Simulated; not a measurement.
# PdTe₂: absorption of a single sheet

A sheet of PdTe₂, a = 4.023 Å in the plane. Its cell was built from a single layer of NiTe₂, with all Ni replaced by Pd. The program computed the response with PBE, for independent particles, on a mesh of 15 × 15 × 1 k-points, with Gaussian lines of 0.17 eV full width. The curve is for a free sheet in a vacuum, with light falling on it at a right angle.

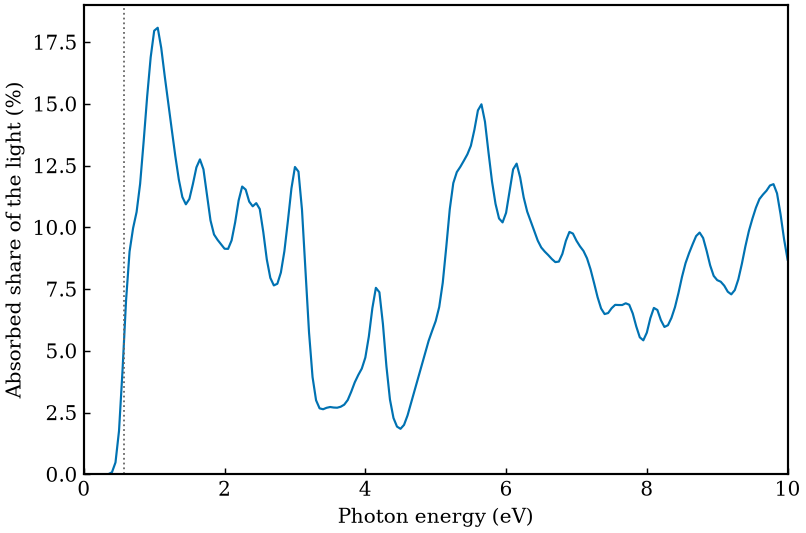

The dotted line marks the smallest vertical gap on the mesh, 0.57 eV. In the range drawn absorption is strongest at 1.1 eV, where the sheet takes up 18.1 % of the light.

Local fields are left out. The smallest gap of all, 0.30 eV on the mesh, is indirect; the weak absorption that sets in there needs phonons and is missing here. PBE as a rule gives too small a gap, while the missing spin–orbit coupling, sizeable for Te, as a rule widens it. Whether the sheet is stable in this form isn't tested.

Cost of the run (SCF and optical response, PBE, Te2Pd, 3 atoms, k-mesh 8×8×1, cutoff 420 eV, dense mesh 15×15×1): 28 s of wall time on 4 threads of Intel Xeon Platinum 8259CL at 2.50GHz (Skylake/Cascade Lake), shared host.
